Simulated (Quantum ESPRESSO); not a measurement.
Consider InAs, space group F-43m.

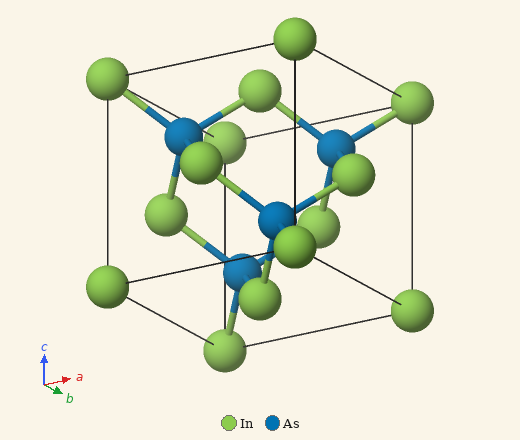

The structure (indium green, arsenic blue). Bonds to atoms that aren't drawn are left out. Some periodic images of atoms are drawn too.

The structure is cubic, space group F-43m (No. 216). The conventional cell has a = 6.029 Å, b = 6.029 Å, c = 6.029 Å, α = 90.00°, β = 90.00°, γ = 90.00°. Nearest to In lie 4 As at 2.61 Å. Nearest to As lie 4 In at 2.61 Å. Farther neighbours are not listed.

```cif
data_structure
_symmetry_space_group_name_H-M 'P 1'
_symmetry_Int_Tables_number 1
_cell_length_a 4.2631
_cell_length_b 4.2631
_cell_length_c 4.2631
_cell_angle_alpha 60.000
_cell_angle_beta 60.000
_cell_angle_gamma 60.000
_cell_volume 54.78
loop_
_atom_site_label
_atom_site_type_symbol
_atom_site_fract_x
_atom_site_fract_y
_atom_site_fract_z
_atom_site_occupancy
In1 In 0.00000 0.00000 0.00000 1
As2 As 0.25000 0.25000 0.25000 1
```

Computed with Quantum ESPRESSO 7.5: DFT LDA, scalar-relativistic, plane waves, JTH PAW pseudopotentials. Settings: cutoff 40 Ry, 12×12×12 k-mesh, Marzari-Vanderbilt occupations, smearing width 0.02 Ry, acoustic sum rule “simple”.

Unit eigenvectors of the mass-weighted matrix after the sum rule; no LO-TO term.

The database entry behind the starting cell differs from later determinations by our own check (about 0.4 % short), so it need not match the best structure at ambient conditions.

**Question.** What does the calculation give for the vibrational modes at Γ?

2 atoms give 6 modes, of which three are translations at zero and 3 are optical. In the optical mode the centre of mass rests, so As takes the share M(In)/(M(As) + M(In)) = 61 % of the kinetic energy. The highest mode in this list at Γ, 215.0 cm⁻¹, has its largest share on As (61 % of the kinetic energy).

Modes at Γ, with each element's share of the kinetic energy:

| mode | frequency (cm⁻¹) | symmetry | In % | As % |
| --- | --- | --- | --- | --- |
| 1 | 0.0 | acoustic | 61 | 39 |
| 2 | 0.0 | acoustic | 61 | 39 |
| 3 | 0.0 | acoustic | 61 | 39 |
| 4 | 215.0 | T2 | 39 | 61 |
| 5 | 215.0 | T2 | 39 | 61 |
| 6 | 215.0 | T2 | 39 | 61 |

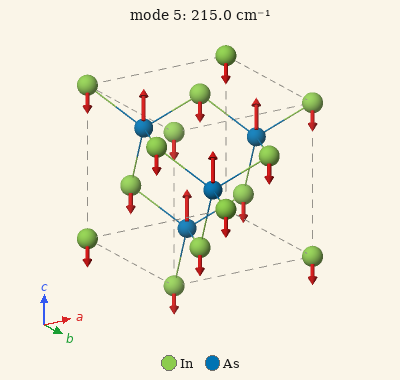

Displacement patterns of mode 5 at Γ; arrows are exaggerated.

Wall times in the study that this comes from, which may hold more runs than are used here (LDA, InAs, 2 atoms, k-mesh 12×12×12, cutoff 40 Ry), on shared hosts:

| program | run | hardware | wall time |
| --- | --- | --- | --- |
| Quantum ESPRESSO's pw.x | SCF | 4 MPI ranks of Arm Neoverse V1 | 15 s |
| Quantum ESPRESSO's ph.x | phonons by linear response | 4 MPI ranks of Arm Neoverse V1 | 4.3 min |
| Quantum ESPRESSO's dynmat.x | zone-centre modes, IR and Raman | 1 thread of Arm Neoverse V1 | 0.47 s |

Each time is that of one step. Some steps read the files of earlier runs, which need not all be listed here.

[Host names and launcher messages were left out of these logs when they were recorded.]

[Logs are printed without paths, hosts, clocks, repeated set-up lines and the standing remarks that a program may print on its own settings, such as how far it seeks lower states.]

[Hosts, paths, dates, database ids (printed as entryN), source tags and the programs' standing remarks are cut or masked in the printed files.]
